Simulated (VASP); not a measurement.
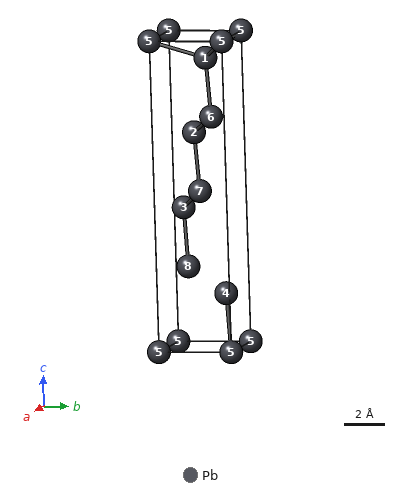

**Figure 1.** The structure (ball-and-stick view of the reduced cell, seen slightly off an axis; atoms are numbered from 1 in the order of the input). Near neighbours in the crystal (not all of them lie inside the picture): Pb has 4 Pb at 2.92 to 3.03 Å.

Single-point calculation of Pb (part 1 of 2)

- system: Pb (P1, 8 atoms in the cell)
- method: Kohn-Sham DFT of a periodic cell, PBE, VASP PAW PBE potentials, recommended, no spin polarisation (VASP 6.6.1)

The structure derives from a Materials Project entry. It belongs to a series of runs on one base structure; here: scf = ALGO=Conjugate IMIX=4 AMIX=0.4 BMIX=1.0 MAXMIX=-45 NELMDL=-5 EDIFF=1e-06 NELM=80 empty=6; supercell [1, 1, 4], atoms moved at random by about 0.05 A.

### INCAR
```
SYSTEM = Pb
PREC = Accurate
ENCUT = 520
EDIFF = 1E-6
ISMEAR = 1
SIGMA = 0.1
LREAL = .False.
LASPH = .True.
NELM = 80
ALGO = Conjugate
ISIF = 2
LWAVE = .False.
LCHARG = .False.
GGA = PE
IMIX = 4
AMIX = 0.4
BMIX = 1.0
MAXMIX = -45
NELMDL = -5
NBANDS = 62
```

### KPOINTS
```
Automatic mesh
0
Gamma
  5 5 2
  0 0 0
```

### POSCAR
```
Pb
1.0
    0.0000000000      3.4390000555      3.4390000555
    3.4390000555      0.0000000000      3.4390000555
   13.7560002220     13.7560002220      0.0000000000
Pb
8
Direct
    0.2535180000      0.2493650000      0.0634120000
    0.2615800000      0.2423140000      0.3115790000
    0.2564670000      0.2467130000      0.5621510000
    0.2512260000      0.2535440000      0.8122560000
    0.0003990000     -0.0046050000     -0.0004550000
   -0.0037140000      0.0011630000      0.2510150000
    0.0023240000     -0.0022530000      0.4988580000
    0.0112380000     -0.0024550000      0.7500130000
```

Launched with:
```bash
cat potpaw_PBE.64/Pb_d/POTCAR > POTCAR
mpirun -np 1 vasp_std > vasp.out
```

### OSZICAR
```
N       E                     dE             d eps       ncg     rms           ort
DAV:   1     0.145465711061E+04    0.14547E+04   -0.53505E+04  1612   0.206E+03
DAV:   2     0.145051277080E+03   -0.13096E+04   -0.12948E+04  1612   0.570E+02
DAV:   3    -0.166021751856E+02   -0.16165E+03   -0.15777E+03  1612   0.245E+02
DAV:   4    -0.258865311775E+02   -0.92844E+01   -0.91108E+01  1612   0.668E+01
DAV:   5    -0.262381747031E+02   -0.35164E+00   -0.35110E+00  1612   0.118E+01
SDA:   6    -0.260880355265E+02    0.15014E+00   -0.35110E+00  1612   0.284E+00   0.000E+00
CGA:   7    -0.261219715291E+02   -0.33936E-01   -0.33871E-01  1612   0.780E-01  -0.114E-02
CGA:   8    -0.261421114785E+02   -0.20140E-01   -0.20108E-01  1612   0.319E-01   0.490E-03
CGA:   9    -0.261468341483E+02   -0.47227E-02   -0.47319E-02  1612   0.234E-01   0.194E-03
CGA:  10    -0.261508998023E+02   -0.40657E-02   -0.40669E-02  1612   0.445E-02   0.635E-04
CGA:  11    -0.261523672690E+02   -0.14675E-02   -0.14677E-02  1612   0.257E-02  -0.170E-05
CGA:  12    -0.261527297932E+02   -0.36252E-03   -0.36669E-03  1612   0.148E-02   0.664E-04
CGA:  13    -0.261529808217E+02   -0.25103E-03   -0.25239E-03  1612   0.557E-03   0.420E-04
CGA:  14    -0.261531009487E+02   -0.12013E-03   -0.12083E-03  1612   0.204E-03  -0.456E-04
CGA:  15    -0.261531340454E+02   -0.33097E-04   -0.33215E-04  1612   0.135E-03   0.595E-05
CGA:  16    -0.261531506375E+02   -0.16592E-04   -0.17500E-04  1612   0.216E-04   0.130E-04
CGA:  17    -0.261531586736E+02   -0.80361E-05   -0.75887E-05  1612   0.727E-05   0.337E-05
SDA:  18    -0.261531608780E+02   -0.22044E-05   -0.23684E-05  1612   0.124E-04  -0.205E-05
CGA:  19    -0.261531616054E+02   -0.72746E-06   -0.86301E-06  1612   0.152E-05   0.969E-06
   1 F= -.26153162E+02 E0= -.26151556E+02  d E =-.481593E-02
```

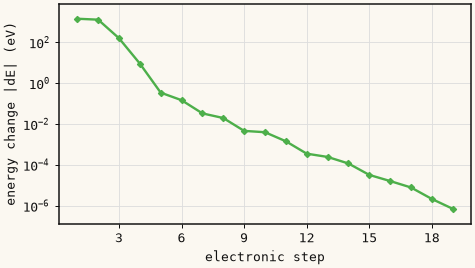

**Figure 2.** Convergence of the self-consistent field: energy change |dE| against the electronic step. It takes 19 electronic steps.

### Parts of OUTCAR
```
SYSTEM = Pb
   PREC = Accurate
   ENCUT = 520
   EDIFF = 1E-6
   ISMEAR = 1
   LREAL = .False.
   LASPH = .True.
   NELM = 80
   ISIF = 2
   GGA = PE
   IMIX = 4
   AMIX = 0.4
   NELMDL = -5

 Found     26 irreducible k-points:

 Following reciprocal coordinates:
            Coordinates               Weight
  0.000000  0.000000  0.000000      1.000000
  0.200000  0.000000  0.000000      2.000000
  0.400000  0.000000  0.000000      2.000000
  0.000000  0.200000  0.000000      2.000000
  0.200000  0.200000  0.000000      2.000000
  0.400000  0.200000  0.000000      2.000000
   k-points           NKPTS =     26   k-points in BZ     NKDIM =     26   number of bands    NBANDS=     62
   number of dos      NEDOS =    301   number of ions     NIONS =      8
   total plane-waves  NPLWV = 194400
   dimension x,y,z NGX =    36 NGY =   36 NGZ =  150
   dimension x,y,z NGXF=    72 NGYF=   72 NGZF=  300
   ions per type =               8
   NGX,Y,Z   is equivalent  to a cutoff of  12.31, 12.31, 12.82 a.u.
   NGXF,Y,Z  is equivalent  to a cutoff of  24.61, 24.61, 25.64 a.u.
 SYSTEM =  Pb
   PREC   = accura    normal or accurate (medium, high low for compatibility)
   ISTART =      0    job   : 0-new  1-cont  2-samecut
   ICHARG =      2    charge: 1-file 2-atom 10-const
   ISPIN  =      1    spin polarized calculation?
   LNONCOLLINEAR =      F non collinear calculations
   LSORBIT =      F    spin-orbit coupling
   LASPH  =      T    aspherical Exc in radial PAW
   ENCUT  =  520.0 eV  38.22 Ry    6.18 a.u.   9.04  9.04 36.17*2*pi/ulx,y,z
   NELM   =     80;   NELMIN=  2; NELMDL= -5     # of ELM steps
   EDIFF  = 0.1E-05   stopping-criterion for ELM
   LREAL  =      F    real-space projection
   EDIFFG = 0.1E-04   stopping-criterion for IOM
   NSW    =      0    number of steps for IOM
   IBRION =     -1    ionic relax: 0-MD 1-quasi-New 2-CG
   NFREE  =      0    steps in history (QN), initial steepest desc. (CG)
   ISIF   =      2    stress and relaxation
   ISYM   =      2    0-nonsym 1-usesym 2-fastsym
   POTIM  = 0.5000    time-step for ionic-motion
   TEBEG  =    0.0;   TEEND  =   0.0 temperature during run
   PSTRESS=    0.0 pullay stress
   NELECT =     112.0000    total number of electrons
   NUPDOWN=      -1.0000    fix difference up-down
   EMIN   =  10.00;   EMAX   =-10.00  energy-range for DOS
   EFERMI =   0.00;   METHOD = LEGACY
   ISMEAR =     1;   SIGMA  =   0.10  broadening in eV -4-tet -1-fermi 0-gaus
   EFERMI_NEDOS =   21; number of points for ismear=-14 and -15
   IALGO  =     58    algorithm
   IMIX   =      4    mixing-type and parameters
     AMIX     =   0.40;   BMIX     =  1.00
     AMIX_MAG =   1.60;   BMIX_MAG =  1.00
  volume/ion in A,a.u.               =      40.67       274.47
  Fermi-wavevector in a.u.,A,eV,Ry     =   1.147322  2.168124 17.909999  1.316348
  Thomas-Fermi vector in A             =   2.284002
   LORBIT       =      0    0 simple, 1 ext, 2 COOP (PROOUT), +10 PAW based schemes
   GGA     = PE    functional components
   LHFCALC =     F    Hartree Fock is set to
   AEXX    =    0.0000 exact exchange contribution
   IVDW    =     0    specifies the selected vdW correction
   LEPSILON=     F    determine dielectric tensor
   LRPA    =     F    only Hartree local field effects (RPA)
 non-spin polarized calculation
 Methfessel and Paxton  Order N= 1 SIGMA  =   0.10
  energy-cutoff  :      520.00
  volume of cell :      325.38
 maximum number of plane-waves:      8795
   NGX = 19   NGY = 19   NGZ = 73

 number of electron     112.0000000 magnetization

 Free energy of the ion-electron system (eV)
  ---------------------------------------------------
  ext. energy  EPLUGINS =         0.00000000
  ---------------------------------------------------
  free energy    TOTEN  =       -26.15316161 eV

  energy without entropy =      -26.14834556  energy(sigma->0) =      -26.15155626

 E-fermi :   4.1909     XC(G=0):  -8.4265     alpha+bet : -9.1326

 val. band max:        4.1869838547   @ k =   0.2000   0.0000   0.5000
 cond. band min:       4.1994300485   @ k =   0.2000   0.0000   0.0000
 fundamental gap:      0.0124461938
 Fermi energy:         4.1908738405

 k-point     1 :       0.0000    0.0000    0.0000
  band No.  band energies     occupation
      1     -12.9378      2.00000
      2     -12.9089      2.00000
      3     -12.8991      2.00000
      4     -12.8921      2.00000
      5     -12.8904      2.00000
      6     -12.8759      2.00000
      7     -12.8630      2.00000
      8     -12.8561      2.00000
      9     -12.8475      2.00000
     10     -12.8447      2.00000
     11     -12.8433      2.00000
     12     -12.8325      2.00000
     13     -12.7842      2.00000
     14     -12.7835      2.00000
     15     -12.7337      2.00000
     16     -12.7321      2.00000
     17     -12.7143      2.00000
     18     -12.7132      2.00000
     19     -12.6941      2.00000
     20     -12.6924      2.00000
     21     -12.4290      2.00000
     22     -12.4276      2.00000
     23     -12.4158      2.00000
     24     -12.4080      2.00000
     25     -12.4052      2.00000
     26     -12.4047      2.00000
     27     -12.4005      2.00000
     28     -12.3875      2.00000
     29     -12.3796      2.00000
     30     -12.3553      2.00000
     31     -12.3531      2.00000
     32     -12.3452      2.00000
     33     -12.3247      2.00000
     34     -12.3246      2.00000
     35     -12.2898      2.00000
     36     -12.2824      2.00000
     37     -12.2795      2.00000
     38     -12.2689      2.00000
     39     -12.2650      2.00000
     40     -12.2568      2.00000
     41      -6.8019      2.00000
     42      -6.3144      2.00000
     43      -6.2622      2.00000
     44      -5.4523      2.00000
     45      -2.7602      2.00000
     46      -1.1632      2.00000
     47      -1.1248      2.00000
     48       0.4179      2.00000
     49       3.3785      2.00000
     50       3.5535      2.00000
     51       3.6102      2.00000
     52       3.8495      2.00002
     53       3.9383      2.00214
     54       3.9910      2.01648
     55       3.9968      2.01979
     56       4.0426      2.05757
     57       4.1228      1.89949
     58       4.7156     -0.00000
     59       4.7455     -0.00000
     60       4.7909     -0.00000
     61       6.7025      0.00000
     62       6.7632      0.00000

 k-point     2 :       0.2000    0.0000    0.0000
  band No.  band energies     occupation
      1     -12.9676      2.00000
      2     -12.9273      2.00000
      3     -12.9221      2.00000
      4     -12.9172      2.00000
      5     -12.9017      2.00000
      6     -12.8894      2.00000
      7     -12.8792      2.00000
      8     -12.8760      2.00000
      9     -12.8643      2.00000
     10     -12.8506      2.00000
     11     -12.8017      2.00000
     12     -12.7906      2.00000
     13     -12.7388      2.00000
     14     -12.7371      2.00000
     15     -12.7252      2.00000
     16     -12.7064      2.00000
     17     -12.6670      2.00000
     18     -12.6574      2.00000
     19     -12.6507      2.00000
     20     -12.6356      2.00000
     21     -12.5361      2.00000
     22     -12.5098      2.00000
     23     -12.4852      2.00000
     24     -12.4526      2.00000
     25     -12.4445      2.00000
     26     -12.4196      2.00000
     27     -12.4084      2.00000
     28     -12.3983      2.00000
     29     -12.3951      2.00000
     30     -12.3780      2.00000
     31     -12.3633      2.00000
     32     -12.3183      2.00000
     33     -12.3047      2.00000
     34     -12.2898      2.00000
     35     -12.2865      2.00000
     36     -12.2801      2.00000
     37     -12.2558      2.00000
     38     -12.2483      2.00000
     39     -12.2392      2.00000
     40     -12.2177      2.00000
     41      -6.4644      2.00000
     42      -6.2174      2.00000
     43      -5.7290      2.00000
     44      -5.2444      2.00000
     45      -2.9113      2.00000
     46      -2.1780      2.00000
     47      -1.2163      2.00000
     48      -0.6978      2.00000
     49       2.0138      2.00000
     50       2.1551      2.00000
     51       3.0830      2.00000
     52       3.2865      2.00000
     53       3.3692      2.00000
     54       3.7576      2.00000
     55       4.1241      1.88944
     56       4.1994      0.84108
     57       4.2337      0.33253
     58       5.1365     -0.00000
     59       5.2761     -0.00000
     60       5.6155     -0.00000
     61       5.7888     -0.00000
     62       7.3948      0.00000

 k-point     3 :       0.4000    0.0000    0.0000
  band No.  band energies     occupation
      1     -12.9775      2.00000
      2     -12.9472      2.00000
      3     -12.9358      2.00000
      4     -12.9274      2.00000
      5     -12.9236      2.00000
      6     -12.9080      2.00000
      7     -12.8966      2.00000
      8     -12.8912      2.00000
      9     -12.8547      2.00000
     10     -12.8174      2.00000
     11     -12.7829      2.00000
     12     -12.7651      2.00000
     13     -12.7081      2.00000
     14     -12.7005      2.00000
     15     -12.6948      2.00000
     16     -12.6735      2.00000
     17     -12.6350      2.00000
     18     -12.6209      2.00000
     19     -12.6029      2.00000
     20     -12.5871      2.00000
     21     -12.5855      2.00000
     22     -12.5418      2.00000
     23     -12.5206      2.00000
     24     -12.4949      2.00000
     25     -12.4924      2.00000
     26     -12.4410      2.00000
     27     -12.4391      2.00000
     28     -12.4260      2.00000
     29     -12.4207      2.00000
     30     -12.4133      2.00000
     31     -12.3931      2.00000
     32     -12.3608      2.00000
     33     -12.2718      2.00000
     34     -12.2691      2.00000
     35     -12.2602      2.00000
     36     -12.2438      2.00000
     37     -12.2379      2.00000
     38     -12.2347      2.00000
     39     -12.2247      2.00000
     40     -12.2069      2.00000
     41      -5.6542      2.00000
     42      -5.5384      2.00000
     43      -4.9687      2.00000
     44      -4.6062      2.00000
     45      -3.6534      2.00000
```
